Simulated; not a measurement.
Input

```
crystal:
  lattice:
    - [0.0, 4.01284154, 4.01284154]
    - [4.01284154, 0.0, 4.01284154]
    - [4.01284154, 4.01284154, 0.0]
  atoms:
    - { symbol: Sr, position: [0.25, 0.25, 0.25] }
    - { symbol: Sr, position: [0.75, 0.75, 0.75] }
    - { symbol: Zr, position: [0.5, 0.5, 0.5] }
    - { symbol: Ge, position: [0.0, 0.0, 0.0] }
    - { symbol: O, position: [0.76083666, 0.23916334, 0.23916334] }
    - { symbol: O, position: [0.23916334, 0.76083666, 0.76083666] }
    - { symbol: O, position: [0.23916334, 0.76083666, 0.23916334] }
    - { symbol: O, position: [0.76083666, 0.23916334, 0.76083666] }
    - { symbol: O, position: [0.23916334, 0.23916334, 0.76083666] }
    - { symbol: O, position: [0.76083666, 0.76083666, 0.23916334] }
basis:
  ecutwfc: 420
  fft_grid_basis: typed
kpoints:
  mp_grid: { grid: [6, 6, 6] }
hamiltonian:
  xc: pbe
scf:
  occupations: { method: gaussian, width: 0.05 }
output:
  forces: true
  stress: true
  eigenvalues: true
  bader: true
  write_density: true
  volumetric_format: npy
  elf: true
```

Command:

```sh
dft run input.yaml --threads 2 --pin off --max-ram 4096MiB --backend cpu --events-out ev --progress --plain --runs-dir out
```

The picture shows the conventional cell (a = 8.03 Å, b = 8.03 Å, c = 8.03 Å, α = 90.00°, β = 90.00°, γ = 90.00°).

Space group Fm-3m. The cell comes from a database of computed structures, not from a measurement.

Level of theory: DFT PBE, scalar-relativistic, plane waves, PAW.

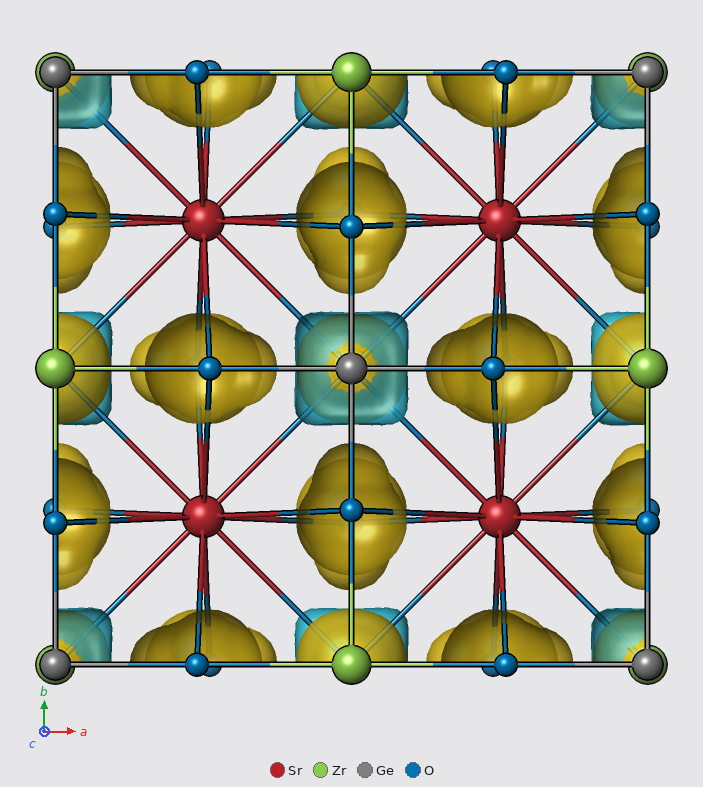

Sr2ZrGeO6. Density of the crystal less the sum of free-atom densities: yellow surfaces at +0.1 and cyan ones at −0.1 e/Å³, in the conventional cell seen along the c axis (the regions close to the nuclei are left out). Cores are masked to 1.0 Å (Sr), 1.0 Å (Zr), 0.8 Å (Ge) and 0.6 Å (O).

Core electrons are frozen (PAW), so the fields are smoothed inside the atomic spheres.

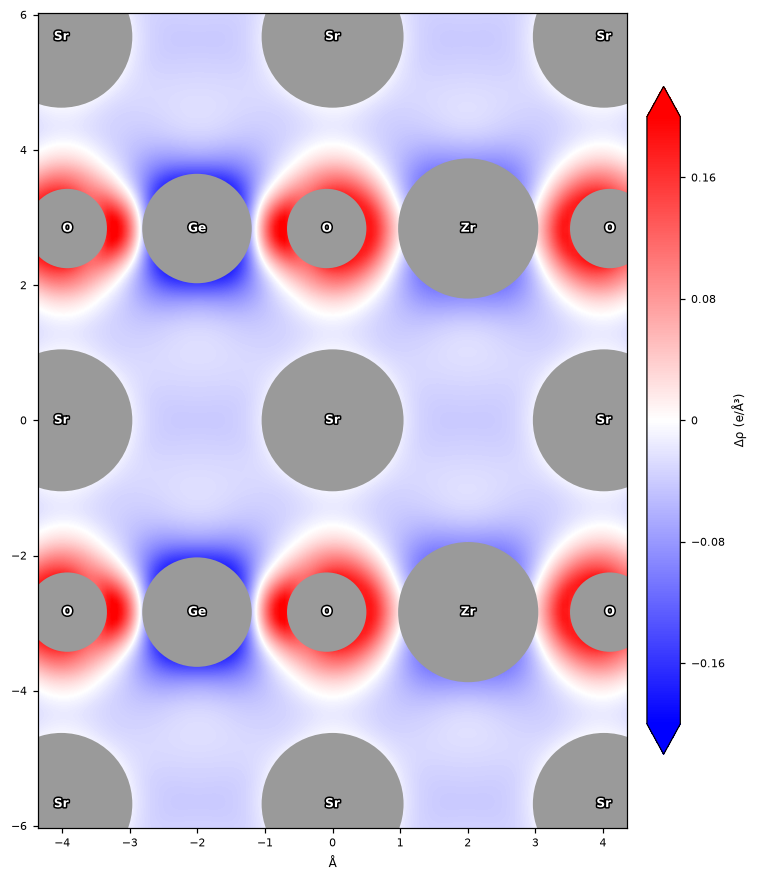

Also shown: a map on the (101) plane of the conventional cell, with grey discs over the atomic cores.

> Where does charge go when the atoms form this crystal?

Ge–O (1.92 Å): Δρ is +0.07 e/Å³ at the midpoint (close to a masked core, so read it with care). O–Zr (2.09 Å): Δρ is +0.03 e/Å³ at the midpoint (close to a masked core, so read it with care). O–Sr (2.84 Å): Δρ is −0.012 e/Å³ at the midpoint, so little or no bond charge builds up halfway. Sr–Zr (3.48 Å): Δρ is −0.04 e/Å³ at the midpoint. Over the whole cell, outside the masked cores, the largest gain, 0.22 e/Å³, lies 0.7 Å from an oxygen nucleus and 1.2 Å from a germanium one, and the largest loss, 0.14 e/Å³, lies 0.9 Å from a germanium nucleus and 1.6 Å from an oxygen one. The rearranged charge, half the integral of |Δρ|, is about 0.28 e an atom. Bader charges: Sr +1.59, Zr +2.52, Ge +2.42 and O −1.35 e.

Time and hardware: the run behind this (10 atoms in its input) needed 63 s on 2 threads of Intel Xeon at 2.5 GHz (Skylake/Cascade Lake), with a peak memory of 0.51 GiB. The host was shared, and the program was a development build.
